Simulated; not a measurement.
# Sb: elastic constants

This session takes Sb and sets out to relax the cell, relax to small forces and stress and compute the elastic constants.

Program: an electronic-structure code. Level of theory: DFT LDA, scalar-relativistic, plane waves, PAW. These are calculated values, not measurements.

**1. Starting point**

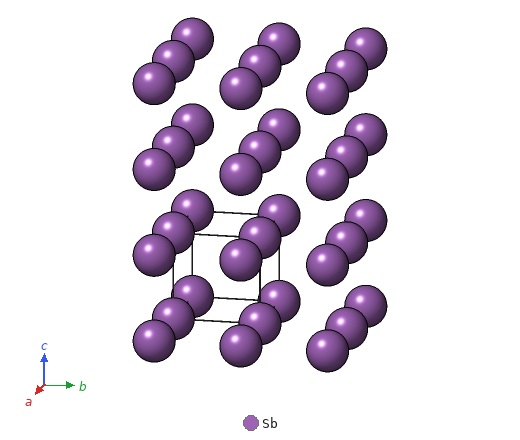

Start, viewed slightly off an axis; antimony purple. 2×2×3 cells are drawn. Atoms on the faces are drawn again on the opposite ones.

As a file:

```
Sb
1.0
     3.16000    0.00000    0.00000
     0.00000    3.16000    0.00000
     0.00000    0.00000    3.16000
Sb
1
Direct
  0.00000 0.00000 0.00000
```

The structure comes from the Crystallography Open Database.

**2. A first look at the start**

input.yaml reads:

```yaml
crystal:
  lattice:
    - [3.16, 0.0, 0.0]
    - [0.0, 3.16, 0.0]
    - [0.0, 0.0, 3.16]
  atoms:
    - { symbol: Sb, position: [0.0, 0.0, 0.0] }
basis:
  ecutwfc: 420
kpoints:
  mp_grid: { grid: [6, 6, 6] }
hamiltonian:
  xc: lda
scf:
  occupations: { method: gaussian, width: 0.1 }
output:
  forces: true
  stress: true
  eigenvalues: true
```

The run is started by

```sh
> dft run input.yaml --threads 1 --pin off --max-ram 3072MiB --backend cpu --events-out ev --progress --plain --runs-dir out
```

The log of the run, cut to the lines that bear on the results:

```text
Warning: RAYON_NUM_THREADS=1 ignored (pool sized by the plan → 1); use --threads N
[...]
Pseudopotentials: kind: paw
Pseudopotential: Sb, paw, valence charge 15, recommended cutoff 420 eV (normal), Sb.paw
Functional definition: SPW92
[...]
Crystal: 1 atoms, lattice volume = 31.554 Å³
Basis set: ecut = 420 eV, 619 PW (Γ)
Bands: 12, of which v1, the nominal top of the filled ones, is band 8 counted from 1 (7 counted from 0)
Symmetry: 48 space group operations
Space group: Pm-3m (ITA 221), of the structure as read, at distance tolerance 3.2e-5 Å
k-points: 20 of 216
[...]
SCF iter   1: F=—  HF=-6335.766888 eV  |F-HF|=—  |Δ(HF+E_count)|=         —  Δρ=6.71e-3  dr2=6.12e-3  ethr=1.77e-3  ⟨swp⟩=5.3  Hψ=1455  notcnv=0
[...]
SCF iter   6: F=-6335.763339 eV  HF=-6335.763339 eV  |F-HF|=2.05e-9  |Δ(HF+E_count)|=   4.52e-8  Δρ=3.77e-6  dr2=2.01e-9  ethr=5.25e-10  ⟨swp⟩=4.9  Hψ=1131  notcnv=0
[...]
SCF converged after 6 iterations
Free energy (F): -6335.763339 eV
[...]
E sigma→0 (E₀):  -6335.762271 eV
Entropy (-TS):   -0.002136 eV (-2.136 meV/atom)
Fermi energy:    9.018715 eV
[...]
--- Forces (eV/Å), atoms counted from 1 ---
  atom   1  Sb    -0.00000000     0.00000000     0.00000000
[...]
--- Stress (GPa, compression-positive) ---
       -4.831787      -0.000000       0.000000
        0.000000      -4.831787       0.000000
        0.000000       0.000000      -4.831787
  P = ⅓ Tr σ = -4.8318 GPa (-48.318 kbar)
--- Band table (eV; the first three rows and the last of 20) ---
  k-point 0: bands = ["-20.1434", "-20.1434", "-19.9956", "-19.9956", "-19.9956", "-3.1872", "11.9049", "11.9049", "11.9049", "15.9799", "15.9799", "16.6312"]
[...]
```

It took 0.86 s on 1 thread of AMD EPYC (Zen 3), shared host; peak memory 0.28 GiB.

From the probe: pressure -4.8 GPa, largest force 0.00 eV/Å, gap on this mesh none (metal). The gap decides the next run's mesh: 14×14×14 points.

**3. Relaxing cell and atoms**

Changes to input.yaml since step 2:

```diff
@@ -10,3 +10,3 @@
 kpoints:
-  mp_grid: { grid: [6, 6, 6] }
+  mp_grid: { grid: [14, 14, 14] }
 hamiltonian:
@@ -19 +19,6 @@
   eigenvalues: true
+relax:
+  adjacent_minimum: "off"
+  f_tol: 0.005
+  max_steps: 80
+  cell: { stress_tol: 0.05 }
```

The run is started by

```sh
> dft run input.yaml --threads 1 --pin off --max-ram 3072MiB --backend cpu --events-out ev --progress --plain --runs-dir out
```

The log of the run:

```text
Warning: RAYON_NUM_THREADS=1 ignored (pool sized by the plan → 1); use --threads N
Engine: dft, x86_64-unknown-linux-gnu
Pseudopotentials: kind: paw
Pseudopotential: Sb, paw, valence charge 15, recommended cutoff 420 eV (normal), Sb.paw
Functional definition: SPW92
  exchange = slater_x
  correlation = pw_c
Crystal: 1 atoms, lattice volume = 31.554 Å³
Basis set: ecut = 420 eV, 619 PW (Γ)
Bands: 12, of which v1, the nominal top of the filled ones, is band 8 counted from 1 (7 counted from 0)
Symmetry: 48 space group operations
Space group: Pm-3m (ITA 221), of the structure as read, at distance tolerance 3.2e-5 Å
k-points: 120 of 2744
Non-local potential: Sb, projectors of the file, l = 0: 2, l = 1: 2, l = 2: 2, l = 3: 2
PAW form: soft (Blöchl's): semilocal exchange-correlation on the pseudo side does not see the compensation charge
PAW frozen core: Sb, regenerated for the run's functional, and the local potential with it (the file was generated under x = pbe(κ = 0.804, μ = 0.2195149727645171), c = pbe(β = 0.06672455060314922))
PAW one-centre angular grid: Sb, 590 points (default); XC on 64 Gauss nodes
Initial density: superposition of atomic densities (neutral atoms: chi_scale 0, normalization atom), corrected by the library's trained network
Initial wavefunctions: pseudopotential atomic-orbital guess
Functional: x = slater, c = lda
SCF iter   1: F=—  HF=-6335.732619 eV  |F-HF|=—  |Δ(HF+E_count)|=         —  Δρ=6.01e-3  dr2=4.48e-3  ethr=1.77e-3  ⟨swp⟩=5.2  Hψ=8550  notcnv=0
preconditioner: auto → none  [metal: Δε(μ)=0.074 eV  Ē_g=11.914 eV  σ=0.100 eV  W_gap=0.39  n_scr=6 (ndim 8)  ℏωp=14.8 eV  f_vac=0.004  D(μ)=0.64/eV (n_scr^D=0)  sad-step TF]
SCF iter   2: F=—  HF=-6335.730173 eV  |F-HF|=—  |Δ(HF+E_count)|=   2.45e-3  Δρ=3.20e-3  dr2=1.39e-3  ethr=2.99e-5  ⟨swp⟩=1.9  Hψ=2579  notcnv=0
SCF iter   3: F=—  HF=-6335.729608 eV  |F-HF|=—  |Δ(HF+E_count)|=   5.65e-4  Δρ=1.14e-4  dr2=3.07e-6  ethr=9.24e-6  ⟨swp⟩=2.0  Hψ=2188  notcnv=0
SCF iter   4: F=—  HF=-6335.729609 eV  |F-HF|=—  |Δ(HF+E_count)|=   1.01e-6  Δρ=3.92e-5  dr2=3.62e-7  ethr=2.05e-8  ⟨swp⟩=2.0  Hψ=2292  notcnv=0
SCF iter   5: F=—  HF=-6335.729609 eV  |F-HF|=—  |Δ(HF+E_count)|=   7.99e-8  Δρ=2.87e-5  dr2=1.83e-7  ethr=2.41e-9  ⟨swp⟩=2.0  Hψ=2290  notcnv=0
SCF iter   6: F=-6335.729609 eV  HF=-6335.729609 eV  |F-HF|=6.07e-8  |Δ(HF+E_count)|=   7.59e-8  Δρ=1.56e-5  dr2=5.38e-8  ethr=6.67e-10  ⟨swp⟩=6.3  Hψ=5977  notcnv=0
SCF 1 converged in 6 iterations: F = -6335.729609 eV  dr2 = 5.38e-8
relax step   1: F+E_penalty+E_count = -6335.72960858 eV  Δ(F+E_penalty+E_count) = +0.000e0 eV  max|allowed force component| = 0.000e0 eV/Å  Δτ_max = 0.0000 Å  P = -5.740 GPa  Ω = 31.554 Å³  (6 SCF iters, dr2 threshold 1.00e-7 eV, accepted)
Crystal: 1 atoms, lattice volume = 27.161 Å³
Basis set: ecut = 420 eV, 515 PW (Γ)
Initial density: handed on by an earlier stage of this run
Initial wavefunctions: those handed on with the density
iter 1 solved again at ethr=2.69e-5 eV; its pass at ethr=3.10e-3 eV (dr2=4.04e-3 eV) is discarded
SCF iter   1: F=—  HF=-6335.791819 eV  |F-HF|=—  |Δ(HF+E_count)|=         —  Δρ=3.64e-3  dr2=4.00e-3  ethr=2.69e-5  ⟨swp⟩=1.9  Hψ=12799  notcnv=0
preconditioner: auto → none  [metal: Δε(μ)=0.027 eV  Ē_g=12.804 eV  σ=0.100 eV  W_gap=0.15  n_scr=6 (ndim 8)  ℏωp=15.9 eV  f_vac=0.000  D(μ)=0.71/eV (n_scr^D=6)]
SCF iter   2: F=—  HF=-6335.791306 eV  |F-HF|=—  |Δ(HF+E_count)|=   5.13e-4  Δρ=1.70e-3  dr2=7.91e-4  ethr=2.67e-5  ⟨swp⟩=1.0  Hψ=1440  notcnv=0
SCF iter   3: F=—  HF=-6335.791245 eV  |F-HF|=—  |Δ(HF+E_count)|=   6.08e-5  Δρ=1.51e-4  dr2=2.11e-6  ethr=5.27e-6  ⟨swp⟩=1.0  Hψ=1440  notcnv=0
SCF iter   4: F=—  HF=-6335.791247 eV  |F-HF|=—  |Δ(HF+E_count)|=   2.02e-6  Δρ=3.12e-5  dr2=3.11e-7  ethr=6.67e-10  ⟨swp⟩=7.3  Hψ=7801  notcnv=0
SCF iter   5: F=-6335.791247 eV  HF=-6335.791247 eV  |F-HF|=8.28e-11  |Δ(HF+E_count)|=   2.00e-7  Δρ=3.84e-6  dr2=1.61e-9  ethr=6.67e-10  ⟨swp⟩=5.9  Hψ=6754  notcnv=0
SCF 2 converged in 5 iterations: F = -6335.791247 eV  dr2 = 1.61e-9
relax step   2: F+E_penalty+E_count = -6335.79124680 eV  Δ(F+E_penalty+E_count) = -6.164e-2 eV  max|allowed force component| = 0.000e0 eV/Å  Δτ_max = 0.0000 Å  P = +2.423 GPa  Ω = 27.161 Å³  energy of the carried Pulay correction = +9.702e-4 eV  (5 SCF iters, dr2 threshold 1.00e-7 eV, accepted)
Crystal: 1 atoms, lattice volume = 28.332 Å³
iter 1 solved again at ethr=2.63e-6 eV; its pass at ethr=3.10e-3 eV (dr2=3.94e-4 eV) is discarded
SCF iter   1: F=—  HF=-6335.797829 eV  |F-HF|=—  |Δ(HF+E_count)|=         —  Δρ=1.12e-3  dr2=3.84e-4  ethr=2.63e-6  ⟨swp⟩=2.0  Hψ=12733  notcnv=0
preconditioner: auto → none  [metal: Δε(μ)=0.043 eV  Ē_g=12.524 eV  σ=0.100 eV  W_gap=0.23  n_scr=6 (ndim 8)  ℏωp=15.6 eV  f_vac=0.001  D(μ)=0.75/eV (n_scr^D=6)]
SCF iter   2: F=—  HF=-6335.797797 eV  |F-HF|=—  |Δ(HF+E_count)|=   3.20e-5  Δρ=5.37e-4  dr2=8.05e-5  ethr=2.56e-6  ⟨swp⟩=1.0  Hψ=1440  notcnv=0
SCF iter   3: F=—  HF=-6335.797793 eV  |F-HF|=—  |Δ(HF+E_count)|=   3.98e-6  Δρ=3.91e-5  dr2=1.50e-7  ethr=5.37e-7  ⟨swp⟩=1.1  Hψ=1479  notcnv=0
SCF iter   4: F=-6335.797793 eV  HF=-6335.797793 eV  |F-HF|=1.76e-8  |Δ(HF+E_count)|=   1.88e-7  Δρ=6.88e-6  dr2=1.43e-8  ethr=6.67e-10  ⟨swp⟩=6.2  Hψ=7031  notcnv=0
SCF 3 converged in 4 iterations: F = -6335.797793 eV  dr2 = 1.43e-8
relax step   3: F+E_penalty+E_count = -6335.79779271 eV  Δ(F+E_penalty+E_count) = -6.546e-3 eV  max|allowed force component| = 0.000e0 eV/Å  Δτ_max = 0.0000 Å  P = -0.449 GPa  Ω = 28.332 Å³  energy of the carried Pulay correction = +6.977e-4 eV  (4 SCF iters, dr2 threshold 1.00e-7 eV, accepted)
Crystal: 1 atoms, lattice volume = 28.142 Å³
iter 1 solved again at ethr=9.18e-8 eV; its pass at ethr=3.10e-3 eV (dr2=1.38e-5 eV) is discarded
SCF iter   1: F=—  HF=-6335.798120 eV  |F-HF|=—  |Δ(HF+E_count)|=         —  Δρ=1.73e-4  dr2=9.37e-6  ethr=9.18e-8  ⟨swp⟩=3.0  Hψ=12006  notcnv=0
preconditioner: auto → none  [metal: Δε(μ)=0.051 eV  Ē_g=12.568 eV  σ=0.100 eV  W_gap=0.28  n_scr=6 (ndim 8)  ℏωp=15.7 eV  f_vac=0.000  D(μ)=0.74/eV (n_scr^D=6)]
SCF iter   2: F=—  HF=-6335.798119 eV  |F-HF|=—  |Δ(HF+E_count)|=   9.84e-7  Δρ=8.20e-5  dr2=1.90e-6  ethr=6.24e-8  ⟨swp⟩=1.0  Hψ=1440  notcnv=0
SCF iter   3: F=-6335.798119 eV  HF=-6335.798119 eV  |F-HF|=1.58e-9  |Δ(HF+E_count)|=   1.04e-7  Δρ=8.34e-6  dr2=6.61e-9  ethr=6.67e-10  ⟨swp⟩=5.0  Hψ=7112  notcnv=0
SCF 4 converged in 3 iterations: F = -6335.798119 eV  dr2 = 6.61e-9
relax step   4: F+E_penalty+E_count = -6335.79811922 eV  Δ(F+E_penalty+E_count) = -3.265e-4 eV  max|allowed force component| = 0.000e0 eV/Å  Δτ_max = 0.0000 Å  P = -0.027 GPa  Ω = 28.142 Å³  energy of the carried Pulay correction = +7.411e-4 eV  (3 SCF iters, dr2 threshold 1.00e-7 eV, accepted)
Initial wavefunctions: pseudopotential atomic-orbital guess (no wavefunctions were taken with the density)
iter 1 solved again at ethr=3.32e-7 eV; its pass at ethr=3.10e-3 eV (dr2=4.98e-5 eV) is discarded
SCF iter   1: F=—  HF=-6335.797370 eV  |F-HF|=—  |Δ(HF+E_count)|=         —  Δρ=1.17e-4  dr2=4.83e-7  ethr=3.32e-7  ⟨swp⟩=2.9  Hψ=12076  notcnv=0
SCF iter   2: F=—  HF=-6335.797369 eV  |F-HF|=—  |Δ(HF+E_count)|=   5.80e-7  Δρ=5.67e-5  dr2=1.05e-7  ethr=3.22e-9  ⟨swp⟩=1.6  Hψ=1669  notcnv=0
SCF iter   3: F=—  HF=-6335.797369 eV  |F-HF|=—  |Δ(HF+E_count)|=   8.04e-8  Δρ=2.11e-6  dr2=2.68e-10  ethr=6.99e-10  ⟨swp⟩=2.4  Hψ=1877  notcnv=0
SCF iter   4: F=—  HF=-6335.797369 eV  |F-HF|=—  |Δ(HF+E_count)|=  2.60e-10  Δρ=4.19e-7  dr2=4.38e-11  ethr=1.00e-12  ⟨swp⟩=7.2  Hψ=7053  notcnv=0
SCF iter   5: F=-6335.797369 eV  HF=-6335.797369 eV  |F-HF|=7.28e-12  |Δ(HF+E_count)|=  2.91e-11  Δρ=1.07e-7  dr2=2.43e-12  ethr=1.00e-12  ⟨swp⟩=5.8  Hψ=5328  notcnv=0
SCF 5 converged in 5 iterations: F = -6335.797369 eV  dr2 = 2.43e-12
relax step   5: F+E_penalty+E_count = -6335.79736928 eV  Δ(F+E_penalty+E_count) = +7.499e-4 eV  max|allowed force component| = 0.000e0 eV/Å  Δτ_max = 0.0000 Å  P = -0.031 GPa  Ω = 28.142 Å³  stress off target by 3.13e-2 GPa  SCF on the basis re-selected at this cell (its energy is not comparable with the rows above)  (5 SCF iters)
basis re-selected at this cell: Δ(F+E_penalty+E_count) = +7.499e-4 eV, ΔP = -0.005 GPa vs the last step (what re-selecting the basis moved, of the pressure what is left beyond the Pulay correction that the steps carried, after the strain that the cell walked since its last selection, with what the two solves' SCF thresholds leave and, on support functions, any second-order correction that the steps lacked; it is no measure of the basis error at this ecutwfc). This SCF's stress stands 3.13e-2 GPa from its target on what of the cell is left free (relax.cell.stress_tol is 5.00e-2 GPa) and its largest allowed force component is 0.00e0 eV/Å (relax.f_tol is 5.00e-3 eV/Å): within both
SCF converged after 5 iterations
Free energy (F): -6335.797369 eV
Harris-Foulkes:  -6335.797369 eV  (|F-HF|=7.28e-12)
Internal energy: -6335.793646 eV  (E = F + TS)
E sigma→0 (E₀):  -6335.795508 eV
Entropy (-TS):   -0.003723 eV (-3.723 meV/atom)
Fermi energy:    10.498564 eV
--- Per-component energies (eV) ---
  E_band       = -158.524470
  E_kinetic    = 208.932835
  E_local      = -1530.656795  (includes V_loc(G=0)·N_el)
  E_nonlocal   = 366.397085
  E_hartree    = 694.956196
  E_xc         = -138.322694
  E_vxc        = -97.915123  (∫ρ·V_xc dr)
  E_paw        = -4426.565128  (= ΣΔE_a)
  E_vpaw       = -495.194787  (= ΣTr[D̂ρ^β])
  E_aug_tail   = -0.000002  (compensation charges beyond the density's cutoff)
  E_ewald      = -1511.093967
  E_core_change = 0.558824  (= ΣΔE_core)
  E_smearing   = -0.003723  (= −TS)
  E_closure    = 0.000000  (closes the sum)
  Σ components = -6335.797369   (vs F -6335.797369, Δ=0.00e0)
--- Forces (eV/Å), atoms counted from 1 ---
  atom   1  Sb    -0.00000000     0.00000000    -0.00000000
  max |Σ_I F_I| component: 1.31e-31 eV/Å
--- Stress (GPa, compression-positive) ---
       -0.031284       0.000000      -0.000000
        0.000000      -0.031284      -0.000000
       -0.000000      -0.000000      -0.031284
  P = ⅓ Tr σ = -0.0313 GPa (-0.313 kbar)
--- Band table (eV; the first three rows and the last of 120) ---
  k-point 0: bands = ["-18.5967", "-18.5967", "-18.3759", "-18.3759", "-18.3759", "-2.3250", "13.9357", "13.9357", "13.9357", "17.8837", "17.8837", "19.0898"]
  k-point 1: bands = ["-18.5963", "-18.5873", "-18.3787", "-18.3787", "-18.3757", "-2.2467", "12.9449", "14.0140", "14.0140", "17.9475", "18.4667", "19.6910"]
  k-point 2: bands = ["-18.5951", "-18.5609", "-18.3865", "-18.3865", "-18.3751", "-2.0134", "11.1510", "14.2432", "14.2432", "18.1389", "18.8639", "21.6613"]
  k-point 119: bands = ["-18.4933", "-18.4933", "-18.4933", "-18.2901", "-18.2901", "6.1899", "8.8391", "8.8391", "8.8391", "15.4567", "15.4567", "15.4567"]
--- Relaxed structure (4 steps of the walk, 4 accepted, 1 SCFs on fresh bases) ---
  F+E_penalty+E_count = -6335.79736928 eV   max|allowed force component| = 0.000e0 eV/Å   (the final SCF, on the basis selected at the relaxed cell)
  cell:  # Å, volume = 28.1419 Å³
    - [3.0417094215602756, -1.5567933717130158e-33, -1.0271626370065257e-33]
    - [-1.5567933717130158e-33, 3.0417094215602756, 0.0]
    - [-1.0271626370065257e-33, 0.0, 3.0417094215602756]
  atoms:
    - { symbol: Sb, position: [0.0, 0.0, 0.0] }
```

It took 16 s on 1 thread of AMD EPYC (Zen 3), shared host; peak memory 0.36 GiB.

The steps of the relaxation:

| step | energy from step 1 (eV/cell) | largest force component (eV/Å) | pressure (GPa) | volume (Å³) |
| --- | --- | --- | --- | --- |
| 1 | 0.0000 | 0.0000 | -5.74 | 31.55 |
| 2 | -0.0616 | 0.0000 | 2.42 | 27.16 |
| 3 | -0.0682 | 0.0000 | -0.45 | 28.33 |
| 4 | -0.0685 | 0.0000 | -0.03 | 28.14 |
| 5 | -0.0678 | 0.0000 | -0.03 | 28.14 |

Step 1 is the start. Step 5 repeats the geometry before it on a plane-wave basis chosen anew for that cell, so its energy need not be comparable with the rows above.

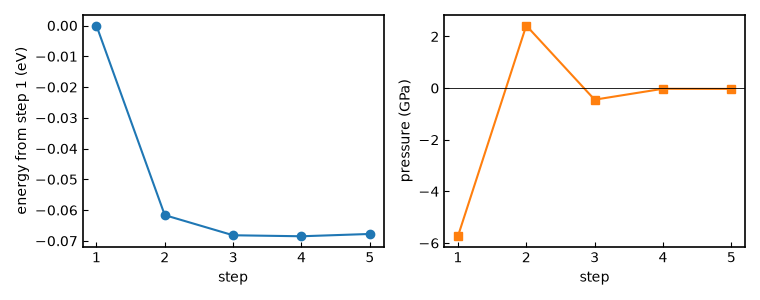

Energy and pressure along the relaxation.

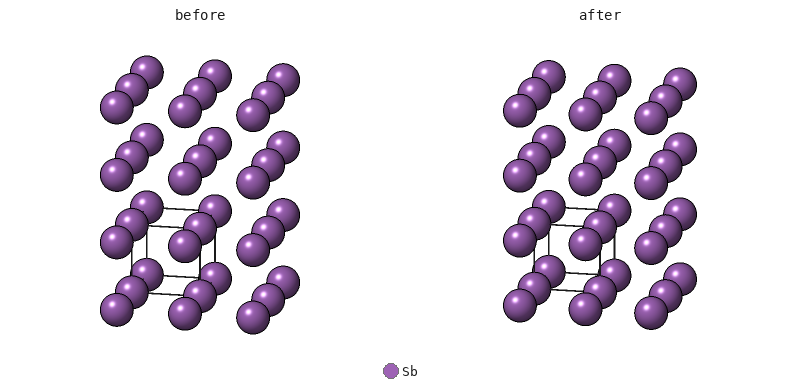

The structure before (left) and after (right) the relaxation, drawn at the same scale.

|  | before | after | change |
| --- | --- | --- | --- |
| a (Å) | 3.160 | 3.042 | -3.7 % |
| b (Å) | 3.160 | 3.042 | -3.7 % |
| c (Å) | 3.160 | 3.042 | -3.7 % |
| volume (Å³/atom) | 31.55 | 28.14 | -10.8 % |
| shortest distance (Å) | 3.160 | 3.042 | -3.7 % |
| space group (0.01 Å) | Pm-3m | Pm-3m | same |

Forces and stress were held to the start's 48 operations: a distortion of lower symmetry was not tested.

**4. Second relaxation**

Changes to input.yaml since step 3:

```diff
@@ -2,5 +2,5 @@
   lattice:
-    - [3.16, 0.0, 0.0]
-    - [0.0, 3.16, 0.0]
-    - [0.0, 0.0, 3.16]
+    - [3.0417094216, 0.0, 0.0]
+    - [0.0, 3.0417094216, 0.0]
+    - [0.0, 0.0, 3.0417094216]
   atoms:
@@ -19,2 +19,6 @@
   eigenvalues: true
+  write_density: true
+  write_potential: true
+  elf: true
+  volumetric_format: npy
 relax:
```

The run is started by

```sh
> dft run input.yaml --threads 1 --pin off --max-ram 3072MiB --backend cpu --events-out ev --progress --plain --runs-dir out
```

The log of the run, cut to the lines that bear on the results:

```text
Warning: RAYON_NUM_THREADS=1 ignored (pool sized by the plan → 1); use --threads N
[...]
Pseudopotentials: kind: paw
Pseudopotential: Sb, paw, valence charge 15, recommended cutoff 420 eV (normal), Sb.paw
Functional definition: SPW92
[...]
Crystal: 1 atoms, lattice volume = 28.142 Å³
Basis set: ecut = 420 eV, 515 PW (Γ)
Bands: 12, of which v1, the nominal top of the filled ones, is band 8 counted from 1 (7 counted from 0)
Symmetry: 48 space group operations
Space group: Pm-3m (ITA 221), of the structure as read, at distance tolerance 3.0e-5 Å
k-points: 120 of 2744
[...]
SCF iter   1: F=—  HF=-6335.800465 eV  |F-HF|=—  |Δ(HF+E_count)|=         —  Δρ=6.31e-3  dr2=4.32e-3  ethr=1.77e-3  ⟨swp⟩=5.1  Hψ=8522  notcnv=0
[...]
Free energy (F): -6335.797369 eV
[...]
E sigma→0 (E₀):  -6335.795508 eV
Entropy (-TS):   -0.003723 eV (-3.723 meV/atom)
Fermi energy:    10.498565 eV
[...]
--- Forces (eV/Å), atoms counted from 1 ---
  atom   1  Sb    -0.00000000     0.00000000    -0.00000000
[...]
--- Stress (GPa, compression-positive) ---
       -0.031283      -0.000000       0.000000
       -0.000000      -0.031283       0.000000
        0.000000       0.000000      -0.031283
  P = ⅓ Tr σ = -0.0313 GPa (-0.313 kbar)
--- Band table (eV; the first three rows and the last of 120) ---
  k-point 0: bands = ["-18.5967", "-18.5967", "-18.3759", "-18.3759", "-18.3759", "-2.3250", "13.9357", "13.9357", "13.9357", "17.8837", "17.8837", "19.0898"]
[...]
--- Relaxed structure (1 steps of the walk, 1 accepted, 1 SCFs on fresh bases) ---
  F+E_penalty+E_count = -6335.79736928 eV   max|allowed force component| = 0.000e0 eV/Å   (the final SCF, on the basis selected at the relaxed cell)
  cell:  # Å, volume = 28.1419 Å³
    - [3.0417094216, 0.0, 0.0]
    - [0.0, 3.0417094216, 0.0]
    - [0.0, 0.0, 3.0417094216]
  atoms:
    - { symbol: Sb, position: [0.0, 0.0, 0.0] }
```

Run time: 6.7 s. Hardware: 1 thread of AMD EPYC (Zen 3), shared host; peak memory 0.35 GiB.

The steps of the relaxation:

| step | energy from step 1 (eV/cell) | largest force component (eV/Å) | pressure (GPa) | volume (Å³) |
| --- | --- | --- | --- | --- |
| 1 | 0.0000 | 0.0000 | -0.03 | 28.14 |
| 2 | 0.0000 | 0.0000 | -0.03 | 28.14 |

Step 1 is the start. Step 2 repeats the geometry before it on a plane-wave basis chosen anew for that cell, so its energy need not be comparable with the rows above.

|  | before | after | change |
| --- | --- | --- | --- |
| a (Å) | 3.042 | 3.042 | 0.0 % |
| b (Å) | 3.042 | 3.042 | 0.0 % |
| c (Å) | 3.042 | 3.042 | 0.0 % |
| volume (Å³/atom) | 28.14 | 28.14 | 0.0 % |
| shortest distance (Å) | 3.042 | 3.042 | 0.0 % |
| space group (0.01 Å) | Pm-3m | Pm-3m | same |

Forces and stress were held to the start's 48 operations: a distortion of lower symmetry was not tested.

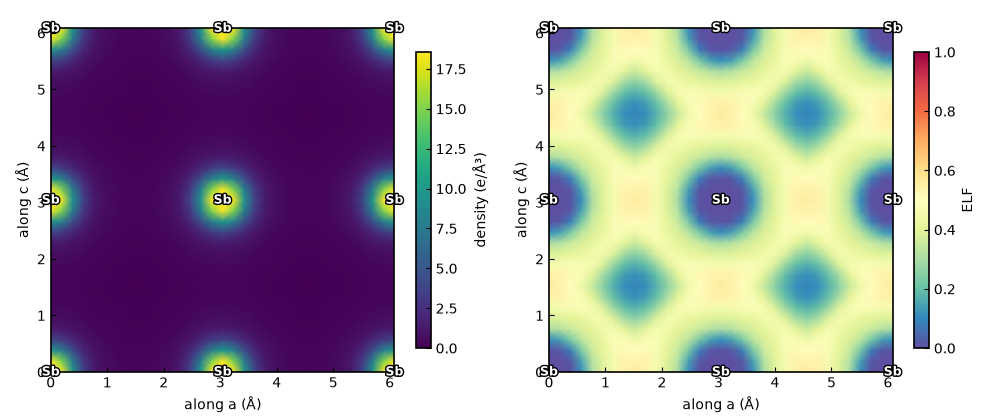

Density (left) and ELF (right) in a lattice plane of the grid's cell (edges 3.04 and 3.04 Å, at 0.000 of the third edge), which holds Sb. Only atoms in the plane are labelled; the density scale stops at 18.56 e/Å³. Both are smooth fields of the valence electrons: close to the nuclei they are not physical.

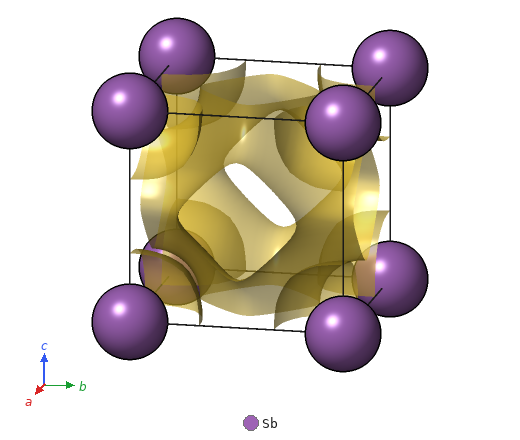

Surface of ELF = 0.40, drawn in one cell.

The highest ELF values outside the cores: 0.55 on the Sb–Sb line, 1.5 Å from Sb; 0.45 beside Sb, off the lines to its neighbours, 1.3 Å from Sb.

(Part 1 of 2 ends here.)
